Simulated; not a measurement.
H2: geometry relaxation

H2, computed with RKS PBE0-D4/def2-TZVP.

Figures and captions count atoms from 1; the log counts them from 0 in places.

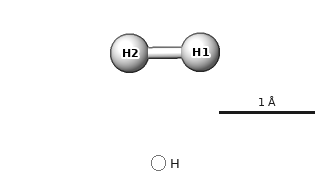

Figure 1. The starting structure (ball-and-stick view, seen at a tilt; atoms are numbered from 1 in the order of the input).

The input
```yaml
crystal:
  periodic: [false, false, false]
  atoms:
    - {symbol: H, position_ang: [0.603522, -1.114520, -2.206788]}
    - {symbol: H, position_ang: [0.684978, -1.636502, -1.676828]}
basis:
  gaussian: {orbitals: def2-TZVP}
hamiltonian: {xc: pbe0, dispersion: d4}
relax: {f_tol: 0.005, max_steps: 200}
```

Command:
```bash
dft run in.yaml --threads 8 --pin off --events-out ev --progress --plain --max-ram 19148MiB
```

The program's output
```
Functional definition: PBE0
  name "PBE0"
  cite "Adamo & Barone, J. Chem. Phys. 110, 6158 (1999) doi:10.1063/1.478522"
  cite "Perdew, Burke & Ernzerhof, Phys. Rev. Lett. 77, 3865 (1996) doi:10.1103/PhysRevLett.77.3865"
  parent pbe
  parameter a = 0.25
  parameter kappa = 0.804
  parameter beta = 0.06672455060314922
  exchange = (1 - a)*pbe_x(kappa = kappa, mu = beta*pi^2/3) + a*exact_x
  correlation = pbe_c(beta = beta)
88 factors; their error is unknown
mean field evaluation 1: about -31.7048 eV, gradient 5.0e0 eV
mean field evaluation 2: about -31.7887 eV, gradient 7.3e-1 eV
mean field evaluation 4: about -31.7886 eV, gradient 6.0e-2 eV
mean field evaluation 8: about -31.7886 eV, gradient 1.7e-5 eV
mean field -31.78856607 eV, -1.1682082560 hartree, gradient 1.7e-5 eV, S^2 0.000000; 0 other end points of the search recorded, 0 dependent functions left out
the calculation of the forces begins
reference -31.78858195 eV, -1.1682088395 hartree; 1, 1 occupied and 11, 11 virtual orbitals, 88 factors
relax step   1: F+E_penalty+E_count = -31.79017336 eV  Δ(F+E_penalty+E_count) = +0.000e0 eV  max|allowed force component| = 5.554e-2 eV/Å  Δτ_max = 0.0000 Å  (15 SCF iters, accepted)
these checks for a lower state are left out or cut short: starts, cluster_reference, orbital_swaps, neighbouring_geometries, increment
88 factors; their error is unknown
mean field evaluation 16: about -31.7887 eV, gradient 8.8e-6 eV
mean field -31.78865270 eV, -1.1682114397 hartree, gradient 8.8e-6 eV, S^2 0.000000; 0 other end points of the search recorded, 0 dependent functions left out
the calculation of the forces begins
reference -31.78866856 eV, -1.1682120226 hartree; 1, 1 occupied and 11, 11 virtual orbitals, 88 factors
relax step   2: F+E_penalty+E_count = -31.79025926 eV  Δ(F+E_penalty+E_count) = -8.589e-5 eV  max|allowed force component| = 1.225e-3 eV/Å  Δτ_max = 0.0011 Å  (14 SCF iters, accepted)
88 factors; their error is unknown
mean field -31.78865270 eV, -1.1682114397 hartree, gradient 8.9e-6 eV, S^2 0.000000; 1 other end points of the search recorded, 0 dependent functions left out
the calculation of the forces begins
reference -31.78866856 eV, -1.1682120226 hartree; 1, 1 occupied and 11, 11 virtual orbitals, 88 factors
Total energy: -31.79027512 eV, -1.1682710624 hartree
Atom 0 at     0.603638    -1.115266    -2.206031 Å, force     0.000188    -0.001207     0.001225 eV/Å
Atom 1 at     0.684862    -1.635756    -1.677585 Å, force    -0.000188     0.001207    -0.001225 eV/Å
Dipole moment:    -0.000000     0.000000    -0.000000 e Å
```

Trajectory as extended XYZ (Å, eV, eV/Å), 2 frames, from step=1 to step=2
```
2
Properties=species:S:1:pos:R:3:forces:R:3 step=1 energy=-31.79017
H     0.6035   -1.1145   -2.2068    0.0085  -0.0547   0.0555
H     0.6850   -1.6365   -1.6768   -0.0085   0.0547  -0.0555
2
Properties=species:S:1:pos:R:3:forces:R:3 step=2 energy=-31.79026
H     0.6036   -1.1153   -2.2060    0.0002  -0.0012   0.0012
H     0.6849   -1.6358   -1.6776   -0.0002   0.0012  -0.0012
```

Summary

- outcome: converged
- total energy: −31.7903 eV
- mean-field energy: −31.7887 eV
- dispersion energy: −0.0016 eV
- SCF solution under orbital rotations: stable
- largest force (length of the vector) at the end: 0.002 eV/Å
- dipole moment: 0.00 D
- hardware: 8 threads of Arm Neoverse N1, 23 GiB of memory available, shared host
- peak memory: 0.48 GiB

Time and hardware: the PBE0-D4/def2-TZVP relaxation behind this (2 atoms in its input) took 0.2 s of wall time on 8 threads of Arm Neoverse N1. The machine was shared, and the program was a development build.
